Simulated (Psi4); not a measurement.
**TPSSh/6-311+G(d,p) run of C2H4F2 (SMILES CC(F)F)**

What is the vertical ionisation energy of C2H4F2 at TPSSh/6-311+G**? The job is set up through a QCSchema input.

The results are computed with Psi4 1.11.

2 further runs of the same task are left out: 2 set aside as unsound or not needed.

**Experimental background.**

From NIST CCCBDB, for the gas: dipole moment 2.27 D.

How close the calculation comes is told below.

## 1. The system as given

The species is C2H4F2 (8 atoms), meant as a singlet with charge 0. SMILES: `CC(F)F`. The shape is that of a PBE0-D4/def2-TZVP optimisation.

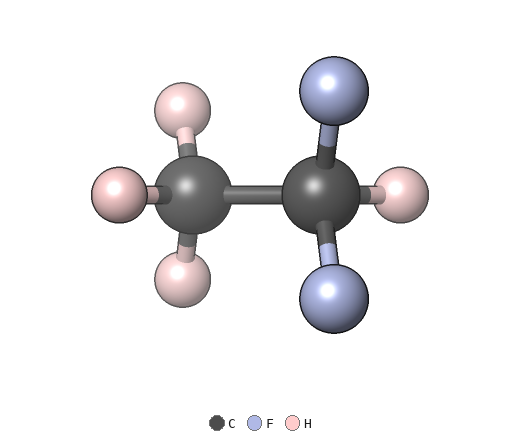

Viewed from a chosen angle; carbon dark grey, fluorine light blue, hydrogen pink.

## 2. Energy and gradient at TPSSh/6-311+G(d,p)

Contents of c2h4f2.json:

```json
{
 "schema_name": "qcschema_input",
 "schema_version": 1,
 "molecule": {
  "schema_name": "qcschema_molecule",
  "schema_version": 2,
  "symbols": ["C", "C", "F", "F", "H", "H", "H", "H"],
  "geometry": [0.0062361, 1.46945103, 0.04403062, -0.09826576, -1.3572013, -0.01549575, 1.74894153, -2.34968546, 1.47228562, 0.31785193, -2.21494799, -2.40354266, 1.85457722, 2.10118648, -0.61491688, -0.29706495, 2.14068175, 1.96871668, -1.45697884, 2.24990792, -1.1791891, -1.90125345, -2.14748477, 0.62266476],
  "molecular_charge": 0,
  "molecular_multiplicity": 1,
  "fix_symmetry": "c1"
 },
 "driver": "gradient",
 "model": {
  "method": "tpssh",
  "basis": "6-311+G**"
 },
 "keywords": {
  "reference": "rks",
  "puream": true,
  "e_convergence": 1e-09,
  "d_convergence": 1e-08,
  "scf_type": "pk",
  "dft_radial_points": 99,
  "dft_spherical_points": 590,
  "scf_properties": ["DIPOLE", "MAYER_INDICES", "LOWDIN_CHARGES"]
 }
}
```

Run with:

```
psi4 --qcschema c2h4f2.json -n 1 --memory 1600MB
```

stdout:

```text
[...]
  Running in c1 symmetry.
[...]
  Nuclear repulsion =  132.710582025811732
[...]
  Multiplicity = 1
[...]
  Nalpha       = 17
  Nbeta        = 17
[...]
    Number of basis functions: 112
[...]
   @RKS iter   1:  -278.13995442400204   -2.23346e-01   6.73612e-03 ADIIS/DIIS
[...]
   @RKS iter  12:  -278.39685640246131   -9.66338e-13   1.24488e-09 DIIS
[...]
    Orbital Energies [Eh]
    ---------------------
    Doubly Occupied:
       1A    -24.603754     2A    -24.603719     3A    -10.273838
       4A    -10.126877     5A     -1.231946     6A     -1.173559
       7A     -0.763373     8A     -0.635725     9A     -0.537994
      10A     -0.528195    11A     -0.488153    12A     -0.420252
      13A     -0.407069    14A     -0.391163    15A     -0.383209
      16A     -0.370486    17A     -0.324498
[...]
  @RKS Final Energy:  -278.39685640246131
   => Energetics <=
    Nuclear Repulsion Energy =            132.7105820258117319
    One-Electron Energy =                -647.0699663696900643
    Two-Electron Energy =                 266.0922874477304276
    DFT Exchange-Correlation Energy =     -30.1297595063133876
    Empirical Dispersion Energy =           0.0000000000000000
    VV10 Nonlocal Energy =                  0.0000000000000000
    Total Energy =                       -278.3968564024613102
[...]
 Multipole Moments:
 ------------------------------------------------------------------------------------
     Multipole            Electronic (a.u.)      Nuclear  (a.u.)        Total (a.u.)
 ------------------------------------------------------------------------------------
 L = 1.  Multiply by 2.5417464519 to convert [e a0] to [Debye]
 Dipole X            :          1.8711310           -2.4677971           -0.5966661
 Dipole Y            :         -4.9724740            5.6432636            0.6707896
 Dipole Z            :         -0.8636668            1.1074789            0.2438122
 Magnitude           :                                                    0.9302761
[...]
  -Total Gradient:
     Atom            X                  Y                   Z
    ------   -----------------  -----------------  -----------------
       1       -0.000819746631    -0.005042081594     0.000068343494
       2        0.013137948970    -0.004436233591    -0.004951079944
       3       -0.009802608875     0.005642279392    -0.007893355144
       4       -0.002201181477     0.004917736106     0.012650571269
       5       -0.000687801010    -0.000602957713     0.000243696201
       6        0.000162536689    -0.000418768390    -0.000971721037
       7        0.000772292100    -0.000488613186     0.000633314070
       8       -0.000587927629     0.000435805261     0.000230271708
[...]
```

The result, in JSON:

```text
{
 "driver": "gradient",
 "model": {
  "method": "tpssh",
  "basis": "6-311+G**"
 },
 "success": true,
 "return_result": [-0.0008197466309900702, -0.0050420815939152056, 6.834349438026308e-05, 0.013137948969509317, -0.004436233590506891, -0.004951079944192898, -0.009802608874679347, 0.005642279392348307, -0.007893355144306308, -0.0022011814771188895, 0.004917736106018769, 0.012650571269360478, -0.0006878010098114451, -0.0006029577130975822, 0.00024369620063402486, 0.0001625366887071239, -0.00041876838975057895, -0.0009717210373734464, 0.0007722920996494909, -0.0004886131856323972, 0.0006333140701362816, -0.0005879276293895563, 0.00043580526070982617, 0.0002302717082593303],
 "properties": {
  "calcinfo_nbasis": 112,
  "calcinfo_nmo": 112,
  "calcinfo_nalpha": 17,
  "calcinfo_nbeta": 17,
  "calcinfo_natom": 8,
  "nuclear_repulsion_energy": 132.71058202581173,
  "return_energy": -278.3968564024613,
  "return_gradient": [-0.0008197466309900702, -0.0050420815939152056, 6.834349438026308e-05, 0.013137948969509317, -0.004436233590506891, -0.004951079944192898, -0.009802608874679347, 0.005642279392348307, -0.007893355144306308, -0.0022011814771188895, 0.004917736106018769, 0.012650571269360478, -0.0006878010098114451, -0.0006029577130975822, 0.00024369620063402486, 0.0001625366887071239, -0.00041876838975057895, -0.0009717210373734464, 0.0007722920996494909, -0.0004886131856323972, 0.0006333140701362816, -0.0005879276293895563, 0.00043580526070982617, 0.0002302717082593303],
  "scf_one_electron_energy": -647.0699663696901,
  "scf_two_electron_energy": 266.0922874477304,
  "scf_xc_energy": -30.129759506313388,
  "scf_dipole_moment": [-0.5966661284974069, 0.6707896146020316, 0.24381216673047068],
  "scf_total_energy": -278.3968564024613,
  "scf_total_gradient": [-0.0008197466309900702, -0.0050420815939152056, 6.834349438026308e-05, 0.013137948969509317, -0.004436233590506891, -0.004951079944192898, -0.009802608874679347, 0.005642279392348307, -0.007893355144306308, -0.0022011814771188895, 0.004917736106018769, 0.012650571269360478, -0.0006878010098114451, -0.0006029577130975822, 0.00024369620063402486, 0.0001625366887071239, -0.00041876838975057895, -0.0009717210373734464, 0.0007722920996494909, -0.0004886131856323972, 0.0006333140701362816, -0.0005879276293895563, 0.00043580526070982617, 0.0002302717082593303],
  "scf_iterations": 12
 }
}
```

Run time: 83 s. Hardware: 1 thread of Intel Xeon at 2.70GHz, shared host; peak memory 0.66 GiB.

## 3. The doublet cation

Contents of c2h4f2.json:

```json
{
 "schema_name": "qcschema_input",
 "schema_version": 1,
 "molecule": {
  "schema_name": "qcschema_molecule",
  "schema_version": 2,
  "symbols": ["C", "C", "F", "F", "H", "H", "H", "H"],
  "geometry": [0.0062361, 1.46945103, 0.04403062, -0.09826576, -1.3572013, -0.01549575, 1.74894153, -2.34968546, 1.47228562, 0.31785193, -2.21494799, -2.40354266, 1.85457722, 2.10118648, -0.61491688, -0.29706495, 2.14068175, 1.96871668, -1.45697884, 2.24990792, -1.1791891, -1.90125345, -2.14748477, 0.62266476],
  "molecular_charge": 1,
  "molecular_multiplicity": 2,
  "fix_symmetry": "c1"
 },
 "driver": "gradient",
 "model": {
  "method": "tpssh",
  "basis": "6-311+G**"
 },
 "keywords": {
  "reference": "uks",
  "puream": true,
  "e_convergence": 1e-09,
  "d_convergence": 1e-08,
  "scf_type": "pk",
  "dft_radial_points": 99,
  "dft_spherical_points": 590,
  "maxiter": 100,
  "scf_properties": ["WIBERG_LOWDIN_INDICES", "DIPOLE", "MAYER_INDICES"]
 }
}
```

Run with:

```
psi4 --qcschema c2h4f2.json -n 1 --memory 1600MB
```

stdout, shortened:

```text
[...]
  Running in c1 symmetry.
[...]
  Nuclear repulsion =  132.710582025811732
[...]
  Multiplicity = 2
[...]
  Nalpha       = 17
  Nbeta        = 16
[...]
    Number of basis functions: 112
[...]
   @UKS iter   1:  -277.74287707443813    1.73732e-01   5.80844e-03 DIIS/ADIIS
[...]
   @UKS iter  16:  -277.95224269383846   -1.93268e-12   2.78076e-09 DIIS
[...]
   @S^2 Observed:                7.529811877E-01
[...]
  @UKS Final Energy:  -277.95224269383846
   => Energetics <=
    Nuclear Repulsion Energy =            132.7105820258117319
    One-Electron Energy =                -636.9554421317268407
    Two-Electron Energy =                 256.0488666541157841
    DFT Exchange-Correlation Energy =     -29.7562492420391784
    Empirical Dispersion Energy =           0.0000000000000000
    VV10 Nonlocal Energy =                  0.0000000000000000
    Total Energy =                       -277.9522426938385138
[...]
 Multipole Moments:
 ------------------------------------------------------------------------------------
     Multipole            Electronic (a.u.)      Nuclear  (a.u.)        Total (a.u.)
 ------------------------------------------------------------------------------------
 L = 1.  Multiply by 2.5417464519 to convert [e a0] to [Debye]
 Dipole X            :          1.5121060           -2.4677971           -0.9556911
 Dipole Y            :         -4.6101901            5.6432636            1.0330735
 Dipole Z            :         -0.7185979            1.1074789            0.3888810
 Magnitude           :                                                    1.4600735
[...]
  -Total Gradient:
     Atom            X                  Y                   Z
    ------   -----------------  -----------------  -----------------
       1        0.013876039835    -0.065269963110    -0.007441484209
       2       -0.071108827820     0.063291001823     0.028486101965
       3        0.023459598493    -0.010020215496     0.008930406520
       4        0.011809702309    -0.008931844725    -0.022644688682
       5       -0.007093249922     0.010235469416     0.002979366217
       6        0.001966726227     0.005786963431    -0.003287198564
       7        0.003789728190     0.005603626500     0.001601921571
       8        0.023273647496    -0.000687905845    -0.008614334133
[...]
```

The result, in JSON:

```text
{
 "driver": "gradient",
 "model": {
  "method": "tpssh",
  "basis": "6-311+G**"
 },
 "success": true,
 "return_result": [0.013876039834960408, -0.06526996310997443, -0.007441484209211132, -0.07110882782022786, 0.06329100182310295, 0.02848610196497449, 0.02345959849286741, -0.010020215495899445, 0.008930406520102824, 0.01180970230919192, -0.008931844724872046, -0.02264468868226538, -0.007093249922477618, 0.010235469416021381, 0.0029793662170075896, 0.001966726227061573, 0.0057869634308991835, -0.003287198564474597, 0.0037897281904467894, 0.005603626499724887, 0.0016019215708153456, 0.023273647496362904, -0.0006879058445357911, -0.008614334133015655],
 "properties": {
  "calcinfo_nbasis": 112,
  "calcinfo_nmo": 112,
  "calcinfo_nalpha": 17,
  "calcinfo_nbeta": 16,
  "calcinfo_natom": 8,
  "nuclear_repulsion_energy": 132.71058202581173,
  "return_energy": -277.95224269383846,
  "return_gradient": [0.013876039834960408, -0.06526996310997443, -0.007441484209211132, -0.07110882782022786, 0.06329100182310295, 0.02848610196497449, 0.02345959849286741, -0.010020215495899445, 0.008930406520102824, 0.01180970230919192, -0.008931844724872046, -0.02264468868226538, -0.007093249922477618, 0.010235469416021381, 0.0029793662170075896, 0.001966726227061573, 0.0057869634308991835, -0.003287198564474597, 0.0037897281904467894, 0.005603626499724887, 0.0016019215708153456, 0.023273647496362904, -0.0006879058445357911, -0.008614334133015655],
  "scf_one_electron_energy": -636.9554421317268,
  "scf_two_electron_energy": 256.0488666541158,
  "scf_xc_energy": -29.75624924203918,
  "scf_dipole_moment": [-0.9556911088281206, 1.0330734717930348, 0.38888104254555134],
  "scf_total_energy": -277.95224269383846,
  "scf_total_gradient": [0.013876039834960408, -0.06526996310997443, -0.007441484209211132, -0.07110882782022786, 0.06329100182310295, 0.02848610196497449, 0.02345959849286741, -0.010020215495899445, 0.008930406520102824, 0.01180970230919192, -0.008931844724872046, -0.02264468868226538, -0.007093249922477618, 0.010235469416021381, 0.0029793662170075896, 0.001966726227061573, 0.0057869634308991835, -0.003287198564474597, 0.0037897281904467894, 0.005603626499724887, 0.0016019215708153456, 0.023273647496362904, -0.0006879058445357911, -0.008614334133015655],
  "scf_iterations": 16
 }
}
```

Run time: 3.1 min. Hardware: 1 thread of Intel Xeon at 2.70GHz, shared host; peak memory 0.66 GiB.

## 4. Summary of results

Level: TPSSh/6-311+G**.

```
                                          quantity          value
                      singlet C2H4F2: total energy  -278.39686 Eh
                     singlet C2H4F2: dipole moment         2.36 D
                       singlet C2H4F2: HOMO energy       -8.83 eV
                       singlet C2H4F2: LUMO energy        0.19 eV
                     singlet C2H4F2: HOMO–LUMO gap        9.02 eV
          singlet C2H4F2: largest force on an atom     0.757 eV/Å
                      doublet cation: total energy  -277.95224 Eh
doublet cation: HOMO energy (highest over α and β)      -17.46 eV
 doublet cation: LUMO energy (lowest over α and β)      -15.38 eV
                              doublet cation: ⟨S²⟩          0.753
          doublet cation: largest force on an atom     5.110 eV/Å
vertical ionisation energy (to the doublet cation)      12.099 eV
```

What this shows: Removing an electron at fixed nuclei costs 12.10 eV (1167 kJ/mol). The largest force (singlet C2H4F2) is 0.76 eV/Å: the shape isn't a stationary point for this species at this level. −ε(HOMO) before ionisation, 8.83 eV, is 3.27 eV below this ionisation energy. At TPSSh/6-311+G**: The measured dipole moment is 2.27 D (NIST CCCBDB); the computed value is 0.09 D (4 %) too high.
